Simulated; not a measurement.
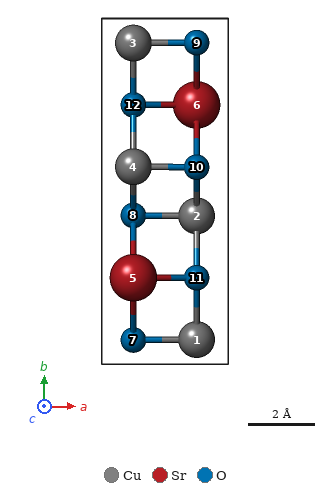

The starting structure (ball-and-stick view of the cell of the calculation, along the c axis; atoms are numbered from 1 in the order of the input). Near neighbours in the crystal (not all of them lie inside the picture): Cu has 5 O at 1.94 to 2.25 Å; Sr has 6 O at 2.09 to 2.54 Å; O has 4 Cu at 1.94 to 2.25 Å and 2 Sr at 2.49 to 2.54 Å; O has 2 Cu at 2.08 Å and 2 Sr at 2.09 Å.

**Geometry relaxation of SrCu$_{2}$O$_{3}$ (part 1 of 6)**

System: SrCu$_{2}$O$_{3}$ (12 atoms in the cell).
Method: DFT with LDA, PAW plane waves, Ueff = 4.46 eV on Cu d, spin-polarised.

The structure derives from an entry of the Crystallography Open Database. Figures and captions count atoms from 1; the log counts them from 0 in places.

Input
```yaml
crystal:
  lattice:
    - [3.87207205, 0.0, 0.0]
    - [0.0, 10.58949335, 0.0]
    - [0.0, 0.0, 3.269619]
  atoms:
    - { symbol: Cu, position: [0.75, 0.0711, 0.2456], spin: 1.0 }
    - { symbol: Cu, position: [0.75, 0.4289, 0.2456], spin: 1.0 }
    - { symbol: Cu, position: [0.25, 0.9289, 0.7544], spin: -1.0 }
    - { symbol: Cu, position: [0.25, 0.5711, 0.7544], spin: 1.0 }
    - { symbol: Sr, position: [0.25, 0.25, 0.753], spin: 0.0 }
    - { symbol: Sr, position: [0.75, 0.75, 0.247], spin: 0.0 }
    - { symbol: O, position: [0.25, 0.0698, 0.24], spin: 0.0 }
    - { symbol: O, position: [0.25, 0.4302, 0.24], spin: 0.0 }
    - { symbol: O, position: [0.75, 0.9302, 0.76], spin: 0.0 }
    - { symbol: O, position: [0.75, 0.5698, 0.76], spin: 0.0 }
    - { symbol: O, position: [0.75, 0.25, 0.5095], spin: 0.0 }
    - { symbol: O, position: [0.25, 0.75, 0.4905], spin: 0.0 }
kpoints:
  mp_grid: { grid: [5, 2, 6], shift: [0, 0, 0] }
magnetization:
  spin_polarized: true
scf:
  occupations: { method: fermi_dirac, width: 0.095 }
  lower_state_search: "off"
hamiltonian:
  pseudopotentials: { kind: paw }
  xc: lda
  hubbard:
    projectors: all-electron-ortho-atomic
    sites: [{ species: Cu, l: d, u_eff: 4.46 }]
basis:
  ecutwfc: 420
  fft_grid_basis: typed
relax:
  max_steps: 60
  f_tol: 0.03
output:
  forces: true
  stress: true
  eigenvalues: true
  bader: true
  populations: true
  elf: true
  write_potential: true
  volumetric_format: npy
  dos:
    e_range: [-12, 8]
    de: 0.05
    projected: { site_lists: { Cu: [Cu], O: [O], Sr: [Sr] } }
checkpoint:
  read: saved_state
```

Hardware: 2 threads of Arm Neoverse N1, 54 GiB of memory available, shared host.

Command:
```bash
dft run input.yaml --threads 2 --pin off --max-ram 4096MiB --backend cpu --events-out ev --progress --plain --runs-dir out
```

Log
```
Warning: output.stress: scf.convergence.dr2_threshold = 1e-7 eV (the SCF's general default) is looser than the 1.2e-9 eV advised for a printed stress (1e-10 eV for each atom of the cell: 12). What an SCF threshold leaves in a stress goes as its square root, and in the free energy as the threshold itself, and one threshold admits the most on a small cell: of the crystals measured, under no hybrid functional and no lock of the moments, on runs that ended without the residual-converged pass, on stresses that held no estimate of that error, the worst erred by over 100 MPa in a component at 1e-7 eV an atom and by under 5 at 1e-10. Every solve of this run answers to scf.convergence.dr2_threshold, and the tensor of one is reported: a single SCF on the reported geometry and on this run's grids (its basis.xc_grid and basis.ecutrho_ratio typed), with scf.convergence.dr2_threshold at 1.2e-9 eV or tighter, prints it and tightens no other solve. Else set scf.convergence.dr2_threshold to 1.2e-9 eV or tighter. The threshold is an SCF's pass mark: one that does not reach it within its budget of iterations ends unconverged, or closes short of it on a stop that the run arms, and scf.convergence.dr2_threshold's page says what that costs each kind of run
Cu: projections on atomic orbitals take those of the free atom [Ne] 3s2 3p6 3d10 4s1, of charge +0.00 (hamiltonian.pseudopotentials.projection_atoms); the dataset's partial waves leave at most 2.0e-6 of an orbital's norm unspanned inside its sphere
Sr: projections on atomic orbitals take those of the free atom [Ar 3d10] 4s2 4p6 5s2, of charge +0.00 (hamiltonian.pseudopotentials.projection_atoms); the dataset's partial waves leave at most 2.8e-6 of an orbital's norm unspanned inside its sphere
O: projections on atomic orbitals take those of the free atom [He] 2s2 2p4, of charge +0.00 (hamiltonian.pseudopotentials.projection_atoms); the dataset's partial waves leave at most 1.9e-8 of an orbital's norm unspanned inside its sphere
Engine: dft, aarch64-unknown-linux-gnu
Pseudopotentials: kind: paw
Pseudopotential: Cu, paw, valence charge 19, recommended cutoff 420 eV (normal), Cu.paw
Pseudopotential: Sr, paw, valence charge 10, recommended cutoff 420 eV (normal), Sr.paw
Pseudopotential: O, paw, valence charge 6, recommended cutoff 420 eV (normal), O.paw
Functional definition: SPW92
  exchange = slater_x
  correlation = pw_c
Crystal: 12 atoms, lattice volume = 134.065 Å³
Basis set: ecut = 420 eV, 2645 PW (Γ)
Bands: 82, of which v1, the nominal top of the filled ones, is band 66 counted from 1 (65 counted from 0)
Symmetry: 2 space group operations
Space group: Pm (ITA 6), of the structure as read, at distance tolerance 5.1e-5 Å
Magnetic group: BNS 6.18 (UNI 25), of the structure as read, at distance tolerance 5.1e-5 Å
k-points: 24 of 60 (time reversal used)
Non-local potential: Cu, projectors of the file, l = 0: 3, l = 1: 2, l = 2: 3, l = 3: 1
Non-local potential: Sr, projectors of the file, l = 0: 3, l = 1: 2, l = 2: 2
Non-local potential: O, projectors of the file, l = 0: 2, l = 1: 2, l = 2: 1
PAW form: soft (Blöchl's): semilocal exchange-correlation on the pseudo side does not see the compensation charge
PAW frozen core: Cu, regenerated for the run's functional, and the local potential with it (the file was generated under x = pbe(κ = 0.804, μ = 0.2195149727645171), c = pbe(β = 0.06672455060314922))
PAW frozen core: Sr, regenerated for the run's functional, and the local potential with it (the file was generated under x = pbe(κ = 0.804, μ = 0.2195149727645171), c = pbe(β = 0.06672455060314922))
PAW frozen core: O, regenerated for the run's functional, and the local potential with it (the file was generated under x = pbe(κ = 0.804, μ = 0.2195149727645171), c = pbe(β = 0.06672455060314922))
PAW one-centre angular grid: Cu, 590 points (default); XC on 64 Gauss nodes
PAW one-centre angular grid: Sr, 110 points (default); XC on 64 Gauss nodes
PAW one-centre angular grid: O, 110 points (default); XC on 64 Gauss nodes
Initial density: read from a saved state, or passed on in memory by an earlier SCF of this step, an earlier step, the calling program or the single point that the run made first
Starting moments: Σ|m| = 4 μB on 4 of 12 sites; this step starts from the density that it was given
Initial wavefunctions: pseudopotential atomic-orbital guess
Functional: x = slater, c = lda
iter 1 solved again at ethr=1.63e-5 eV; its pass at ethr=3.10e-3 eV (dr2=2.15e-2 eV) is discarded
SCF iter   1: F=—  HF=-36437.671160 eV  |F-HF|=—  |Δ(HF+E_count)|=         —  Δρ=1.02e-2 (↑1.02e-2 ↓8.17e-3)  dr2=1.99e-2  dr2_m=5.14e-2  M=0.007 μB ∫|m|=0.011 μB  β_m=0.30  ethr=1.63e-5  ⟨swp⟩=3.2  Hψ=23964  notcnv=0
preconditioner: auto → Kerker (q_TF=auto, 2.721 Å⁻¹)  [metal: Δε(μ)=0.042 eV  Ē_g=14.157 eV  σ=0.095 eV  W_gap=0.11  n_scr=48 (ndim 8)  ℏωp=32.1 eV  f_vac=0.001  D(μ)=4.59/eV (n_scr^D=32)]
spin=Collinear: Kerker preconditioning applied to the charge; magnetization (m = ρ↑ − ρ↓) channel mixes plain (no charge-response kernel on spin).
SCF iter   2: F=—  HF=-36437.719998 eV  |F-HF|=—  |Δ(HF+E_count)|=   4.88e-2  Δρ=7.19e-3 (↑7.19e-3 ↓5.75e-3)  dr2=8.23e-3  dr2_m=2.53e-2  M=0.007 μB ∫|m|=0.010 μB  β_m=0.30  ethr=1.51e-5  ⟨swp⟩=1.0  Hψ=3936  notcnv=0
SCF iter   3: F=—  HF=-36437.754862 eV  |F-HF|=—  |Δ(HF+E_count)|=   3.49e-2  Δρ=3.70e-3 (↑3.70e-3 ↓3.16e-3)  dr2=8.53e-4  dr2_m=1.24e-2  M=0.007 μB ∫|m|=0.009 μB  β_m=0.30  ethr=6.23e-6  ⟨swp⟩=1.0  Hψ=3936  notcnv=0
SCF iter   4: F=—  HF=-36437.763231 eV  |F-HF|=—  |Δ(HF+E_count)|=   8.37e-3  Δρ=2.23e-3 (↑2.23e-3 ↓2.22e-3)  dr2=1.06e-4  dr2_m=6.06e-3  M=0.008 μB ∫|m|=0.009 μB  β_m=0.30  ethr=6.46e-7  ⟨swp⟩=1.4  Hψ=4709  notcnv=0
SCF iter   5: F=—  HF=-36437.766321 eV  |F-HF|=—  |Δ(HF+E_count)|=   3.09e-3  Δρ=1.56e-3 (↑1.56e-3 ↓1.56e-3)  dr2=7.01e-5  dr2_m=2.97e-3  M=0.008 μB ∫|m|=0.009 μB  β_m=0.30  ethr=8.03e-8  ⟨swp⟩=2.7  Hψ=6680  notcnv=0
SCF iter   6: F=—  HF=-36437.767862 eV  |F-HF|=—  |Δ(HF+E_count)|=   1.54e-3  Δρ=1.10e-3 (↑1.09e-3 ↓1.10e-3)  dr2=4.41e-5  dr2_m=1.46e-3  M=0.008 μB ∫|m|=0.009 μB  β_m=0.30  ethr=5.31e-8  ⟨swp⟩=1.0  Hψ=3936  notcnv=0
SCF iter   7: F=—  HF=-36437.768609 eV  |F-HF|=—  |Δ(HF+E_count)|=   7.47e-4  Δρ=7.73e-4 (↑7.58e-4 ↓7.73e-4)  dr2=8.91e-6  dr2_m=7.17e-4  M=0.008 μB ∫|m|=0.009 μB  β_m=0.30  ethr=3.34e-8  ⟨swp⟩=2.1  Hψ=5678  notcnv=0
Mixer restart at iter 7: flushing history
spin-set hold released at iteration 7 (site moments contracting): the magnetisation degrees of freedom join the quasi-Newton model from the next iteration; the mixer history was flushed
SCF iter   8: F=—  HF=-36437.768981 eV  |F-HF|=—  |Δ(HF+E_count)|=   3.72e-4  Δρ=5.42e-4 (↑5.31e-4 ↓5.42e-4)  dr2=5.05e-6  dr2_m=3.52e-4  M=0.008 μB ∫|m|=0.009 μB  β_m=0.65  ethr=6.75e-9  ⟨swp⟩=2.0  Hψ=7132  notcnv=0
SCF iter   9: F=—  HF=-36437.769350 eV  |F-HF|=—  |Δ(HF+E_count)|=   3.69e-4  Δρ=1.30e-4 (↑1.17e-4 ↓1.30e-4)  dr2=7.50e-5  dr2_m=1.72e-7  M=0.009 μB ∫|m|=0.010 μB  β_m=0.45  ethr=3.83e-9  ⟨swp⟩=2.0  Hψ=7198  notcnv=0
SCF iter  10: F=—  HF=-36437.769343 eV  |F-HF|=—  |Δ(HF+E_count)|=   7.51e-6  Δρ=2.25e-5 (↑2.25e-5 ↓2.18e-5)  dr2=2.44e-6  dr2_m=1.51e-7  M=0.009 μB ∫|m|=0.010 μB  β_m=0.52  ethr=3.83e-9  ⟨swp⟩=2.0  Hψ=7178  notcnv=0
SCF iter  11: F=—  HF=-36437.769343 eV  |F-HF|=—  |Δ(HF+E_count)|=   4.99e-8  Δρ=2.08e-5 (↑2.08e-5 ↓1.64e-5)  dr2=1.63e-6  dr2_m=1.72e-7  M=0.010 μB ∫|m|=0.010 μB  β_m=0.59  ethr=1.85e-9  ⟨swp⟩=2.1  Hψ=5517  notcnv=0
SCF iter  12: F=—  HF=-36437.769343 eV  |F-HF|=—  |Δ(HF+E_count)|=   5.62e-8  Δρ=1.86e-5 (↑1.86e-5 ↓1.61e-5)  dr2=1.05e-6  dr2_m=1.95e-7  M=0.010 μB ∫|m|=0.010 μB  β_m=0.80  ethr=1.23e-9  ⟨swp⟩=2.1  Hψ=5243  notcnv=0
SCF iter  13: F=—  HF=-36437.769343 eV  |F-HF|=—  |Δ(HF+E_count)|=   7.54e-7  Δρ=4.54e-5 (↑3.21e-5 ↓4.54e-5)  dr2=6.32e-6  dr2_m=2.42e-7  M=0.011 μB ∫|m|=0.011 μB  β_m=0.59  ethr=7.96e-10  ⟨swp⟩=2.1  Hψ=7023  notcnv=0  recentre
SCF iter  14: F=—  HF=-36437.769343 eV  |F-HF|=—  |Δ(HF+E_count)|=   3.48e-7  Δρ=2.07e-5 (↑2.07e-5 ↓1.59e-5)  dr2=4.08e-7  dr2_m=3.19e-7  M=0.012 μB ∫|m|=0.013 μB  β_m=0.80  ethr=7.96e-10  ⟨swp⟩=2.0  Hψ=7120  notcnv=0
SCF iter  15: F=—  HF=-36437.769344 eV  |F-HF|=—  |Δ(HF+E_count)|=   7.29e-7  Δρ=2.50e-5 (↑2.06e-5 ↓2.50e-5)  dr2=7.90e-7  dr2_m=4.36e-7  M=0.014 μB ∫|m|=0.015 μB  β_m=0.90  ethr=3.09e-10  ⟨swp⟩=2.0  Hψ=6259  notcnv=0
SCF iter  16: F=—  HF=-36437.769344 eV  |F-HF|=—  |Δ(HF+E_count)|=   2.58e-7  Δρ=2.19e-5 (↑1.94e-5 ↓2.19e-5)  dr2=1.45e-7  dr2_m=4.94e-7  M=0.015 μB ∫|m|=0.016 μB  β_m=0.95  ethr=3.09e-10  ⟨swp⟩=2.0  Hψ=5983  notcnv=0
SCF iter  17: F=—  HF=-36437.769344 eV  |F-HF|=—  |Δ(HF+E_count)|=   1.16e-7  Δρ=2.14e-5 (↑2.14e-5 ↓1.99e-5)  dr2=1.49e-8  dr2_m=5.21e-7  M=0.015 μB ∫|m|=0.016 μB  β_m=0.97  ethr=7.58e-11  ⟨swp⟩=8.0  Hψ=23631  notcnv=0
SCF iter  18: F=—  HF=-36437.769343 eV  |F-HF|=—  |Δ(HF+E_count)|=   1.40e-6  Δρ=1.49e-5 (↑1.45e-5 ↓1.49e-5)  dr2=3.32e-8  dr2_m=2.58e-7  M=0.011 μB ∫|m|=0.012 μB  β_m=0.99  ethr=1.13e-11  ⟨swp⟩=9.0  Hψ=25519  notcnv=0
SCF iter  19: F=—  HF=-36437.769342 eV  |F-HF|=—  |Δ(HF+E_count)|=   3.61e-7  Δρ=1.84e-5 (↑1.84e-5 ↓1.05e-5)  dr2=3.95e-7  dr2_m=1.83e-7  M=0.010 μB ∫|m|=0.010 μB  β_m=0.99  ethr=1.13e-11  ⟨swp⟩=8.5  Hψ=24522  notcnv=0
SCF iter  20: F=—  HF=-36437.769342 eV  |F-HF|=—  |Δ(HF+E_count)|=   6.04e-7  Δρ=1.14e-5 (↑1.14e-5 ↓8.94e-6)  dr2=1.78e-7  dr2_m=8.31e-8  M=0.007 μB ∫|m|=0.007 μB  β_m=1.00  ethr=1.13e-11  ⟨swp⟩=2.9  Hψ=7904  notcnv=0
iter 21 did not close the SCF: its close was put off for a magnetic moment that had not settled (scf_convergence_deferred on its scf_iter line)
SCF iter  21: F=-36437.769342 eV  HF=-36437.769342 eV  |F-HF|=2.51e-8  |Δ(HF+E_count)|=   1.05e-7  Δρ=8.19e-6 (↑8.19e-6 ↓6.97e-6)  dr2=6.23e-9  dr2_m=6.93e-8  M=0.006 μB ∫|m|=0.006 μB  β_m=1.00  ethr=1.13e-11  ⟨swp⟩=8.0  Hψ=23718  notcnv=0
iter 22 did not close the SCF: its close was put off for a magnetic moment that had not settled (scf_convergence_deferred on its scf_iter line)
SCF iter  22: F=-36437.769342 eV  HF=-36437.769342 eV  |F-HF|=3.14e-8  |Δ(HF+E_count)|=   3.22e-8  Δρ=8.27e-6 (↑8.27e-6 ↓7.32e-6)  dr2=1.56e-9  dr2_m=7.45e-8  M=0.006 μB ∫|m|=0.006 μB  β_m=1.00  ethr=4.72e-12  ⟨swp⟩=5.5  Hψ=22114  notcnv=0
iter 23 did not close the SCF: its close was put off for a magnetic moment that had not settled (scf_convergence_deferred on its scf_iter line)
SCF iter  23: F=-36437.769342 eV  HF=-36437.769342 eV  |F-HF|=3.51e-8  |Δ(HF+E_count)|=   3.40e-8  Δρ=8.22e-6 (↑8.22e-6 ↓7.94e-6)  dr2=3.77e-10  dr2_m=8.01e-8  M=0.006 μB ∫|m|=0.007 μB  β_m=1.00  ethr=1.18e-12  ⟨swp⟩=5.0  Hψ=21467  notcnv=0
iter 24 did not close the SCF: its close was put off for a magnetic moment that had not settled (scf_convergence_deferred on its scf_iter line)
SCF iter  24: F=-36437.769342 eV  HF=-36437.769342 eV  |F-HF|=2.94e-8  |Δ(HF+E_count)|=   2.57e-8  Δρ=8.26e-6 (↑7.56e-6 ↓8.26e-6)  dr2=3.85e-9  dr2_m=7.60e-8  M=0.006 μB ∫|m|=0.007 μB  β_m=1.00  ethr=1.00e-12  ⟨swp⟩=5.0  Hψ=21515  notcnv=0
iter 25 did not close the SCF: its close was put off for a magnetic moment that had not settled (scf_convergence_deferred on its scf_iter line)
SCF iter  25: F=-36437.769342 eV  HF=-36437.769342 eV  |F-HF|=2.43e-8  |Δ(HF+E_count)|=   7.87e-9  Δρ=8.01e-6 (↑7.77e-6 ↓8.01e-6)  dr2=7.78e-9  dr2_m=7.43e-8  M=0.006 μB ∫|m|=0.006 μB  β_m=1.00  ethr=1.00e-12  ⟨swp⟩=5.0  Hψ=22134  notcnv=0
iter 26 did not close the SCF: its close was put off for a magnetic moment that had not settled (scf_convergence_deferred on its scf_iter line)
SCF iter  26: F=-36437.769341 eV  HF=-36437.769341 eV  |F-HF|=1.23e-8  |Δ(HF+E_count)|=   2.20e-7  Δρ=5.93e-6 (↑5.93e-6 ↓5.61e-6)  dr2=4.41e-9  dr2_m=3.98e-8  M=0.004 μB ∫|m|=0.005 μB  β_m=1.00  ethr=1.00e-12  ⟨swp⟩=5.5  Hψ=25255  notcnv=0
iter 27 did not close the SCF: its close was put off for a magnetic moment that had not settled (scf_convergence_deferred on its scf_iter line)
SCF iter  27: F=-36437.769341 eV  HF=-36437.769341 eV  |F-HF|=6.29e-9  |Δ(HF+E_count)|=   1.11e-7  Δρ=4.71e-6 (↑4.03e-6 ↓4.71e-6)  dr2=4.01e-9  dr2_m=2.25e-8  M=0.003 μB ∫|m|=0.004 μB  β_m=1.00  ethr=1.00e-12  ⟨swp⟩=5.6  Hψ=25041  notcnv=0
iter 28 did not close the SCF: its close was put off for a magnetic moment that had not settled (scf_convergence_deferred on its scf_iter line)
SCF iter  28: F=-36437.769341 eV  HF=-36437.769341 eV  |F-HF|=7.90e-9  |Δ(HF+E_count)|=   2.20e-8  Δρ=4.10e-6 (↑3.72e-6 ↓4.10e-6)  dr2=5.23e-10  dr2_m=1.87e-8  M=0.003 μB ∫|m|=0.004 μB  β_m=1.00  ethr=1.00e-12  ⟨swp⟩=5.2  Hψ=21988  notcnv=0
iter 29 did not close the SCF: its close was put off for a magnetic moment that had not settled (scf_convergence_deferred on its scf_iter line)
SCF iter  29: F=-36437.769341 eV  HF=-36437.769341 eV  |F-HF|=2.52e-9  |Δ(HF+E_count)|=   1.28e-8  Δρ=4.32e-6 (↑4.32e-6 ↓3.11e-6)  dr2=8.85e-9  dr2_m=1.51e-8  M=0.002 μB ∫|m|=0.003 μB  β_m=1.00  ethr=1.00e-12  ⟨swp⟩=5.0  Hψ=22071  notcnv=0
iter 30 did not close the SCF: its close was put off for a magnetic moment that had not settled (scf_convergence_deferred on its scf_iter line)
SCF iter  30: F=-36437.769341 eV  HF=-36437.769341 eV  |F-HF|=1.86e-9  |Δ(HF+E_count)|=   2.86e-8  Δρ=3.02e-6 (↑3.02e-6 ↓2.82e-6)  dr2=2.55e-9  dr2_m=9.74e-9  M=0.002 μB ∫|m|=0.003 μB  β_m=1.00  ethr=1.00e-12  ⟨swp⟩=5.9  Hψ=23196  notcnv=0
iter 31 did not close the SCF: its close was put off for a magnetic moment that had not settled (scf_convergence_deferred on its scf_iter line)
SCF iter  31: F=-36437.769341 eV  HF=-36437.769341 eV  |F-HF|=2.14e-8  |Δ(HF+E_count)|=   2.64e-9  Δρ=3.65e-6 (↑2.96e-6 ↓3.65e-6)  dr2=2.37e-8  dr2_m=8.31e-9  M=0.001 μB ∫|m|=0.003 μB  β_m=1.00  ethr=1.00e-12  ⟨swp⟩=5.4  Hψ=22188  notcnv=0
iter 32 did not close the SCF: its close was put off for a magnetic moment that had not settled (scf_convergence_deferred on its scf_iter line)
SCF iter  32: F=-36437.769341 eV  HF=-36437.769341 eV  |F-HF|=7.52e-9  |Δ(HF+E_count)|=   1.03e-8  Δρ=3.29e-6 (↑3.29e-6 ↓1.76e-6)  dr2=8.58e-9  dr2_m=5.95e-9  M=0.001 μB ∫|m|=0.002 μB  β_m=1.00  ethr=1.00e-12  ⟨swp⟩=6.0  Hψ=24347  notcnv=0
iter 33 did not close the SCF: its close was put off for a magnetic moment that had not settled (scf_convergence_deferred on its scf_iter line)
```

Time and hardware: the run behind this (12 atoms in its input) needed 70 min of wall time on 2 threads of Arm Neoverse N1. The machine was shared, so the time is rough. The program was a development build.
